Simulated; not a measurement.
# Br_i in Na₃BrO: formation energy and charge states

A Br interstitial, placed in a void with 6 neighbours (Br_i) in Na₃BrO (Pm3̄m), in a supercell of 60 atoms. The energies are PBEsol results of an electronic-structure code. Formation energies are given with chemical potentials of the pure elements. For Br this is the Br-rich limit, where the defect costs the least; other conditions shift all charge states alike. Each straight piece belongs to one charge state, whose charge is the slope; dots mark the transition levels.

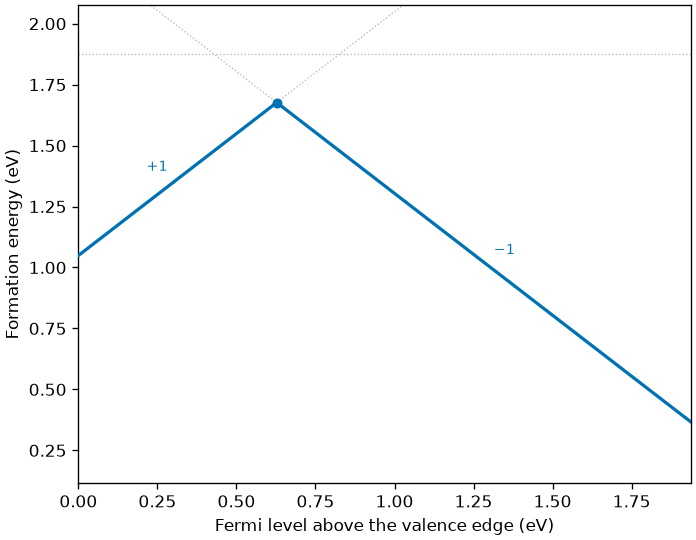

## Exercises

1. Which charge state is the lowest with the Fermi level 0.4 eV above the valence edge, and what does the defect cost there?
2. Where is the level ε(+1/−1)?
3. Does it act as a donor or an acceptor when the Fermi level is in the middle of the gap?

## Answers

1. +1, at 1.45 eV.
2. 0.63 eV above the valence edge, which is 1.31 eV below the conduction edge.
3. As an acceptor: it is negatively charged.

Charge states from +1 to −1 were run. Only this site was run; in some charge states another one may be lower. Charged states carry corrections for the periodic images and the potential's zero, of up to 0.43 eV. The gap of 1.94 eV is that of PBEsol, which is as a rule too small; with a hybrid functional levels can move by several tenths of an eV too. Whether Na₃BrO takes this structure at room conditions isn't tested here.

Unless a measurement is named, the values are calculated.

Measured cost of this study's runs, whether or not they are used above, all on 4 threads of Arm Neoverse V2, shared host:

| run | level | formula | atoms | charge | k-mesh | cutoff | runs | wall time |
| --- | --- | --- | --- | --- | --- | --- | --- | --- |
| relaxation of atoms | PBEsol | Na36Br13O12 | 61 | -1 | 1×1×1 | 420 eV | 1 | 81 s |
| relaxation of atoms | PBEsol, spin-polarised | Na36Br13O12 | 61 | 0 | 1×1×1 | 420 eV | 1 | 14 min |
| relaxation of atoms | PBEsol | Na36Br13O12 | 61 | +1 | 1×1×1 | 420 eV | 1 | 10 min |
| relaxation of atoms | PBEsol, spin-polarised | Na36Br13O12 | 61 | +1 | 1×1×1 | 420 eV | 1 | 25 min |
| SCF | PBEsol | Na3BrO | 15 | 0 | 1×2×2 | 420 eV | 1 | 2.1 s |
| SCF and bands | PBEsol | Na3BrO | 5 | 0 | 6×6×6 | 420 eV | 2 | 1.5 to 1.6 s each |
| SCF, from a saved state | PBEsol | Na36Br13O12 | 61 | -1 | 2×2×2 | 420 eV | 1 | 1.7 min |
| SCF, from a saved state | PBEsol, spin-polarised | Na36Br13O12 | 61 | 0 | 2×2×2 | 420 eV | 3 | 3.5 to 5.4 min each |
| SCF and fields at the nuclei, from a saved state | PBEsol, spin-polarised | Na36Br13O12 | 61 | 0 | 2×2×2 | 420 eV | 1 | 6.2 min |
| SCF, from a saved state | PBEsol | Na36Br13O12 | 61 | +1 | 2×2×2 | 420 eV | 1 | 91 s |
| SCF and fields at the nuclei, from a saved state | PBEsol, spin-polarised | Na36Br13O12 | 61 | +1 | 2×2×2 | 420 eV | 1 | 4.9 min |
| SCF | PBEsol | Na3BrO | 15 | 0 | 2×4×4 | 420 eV | 1 | 3.4 s |
| place-levels (post-processing) | PBEsol | Na36Br13O12 | 61 | 0 | – | – | 1 | 0.38 s |

Each time is that of one step. Some steps read the files of earlier runs, which need not all be listed here.
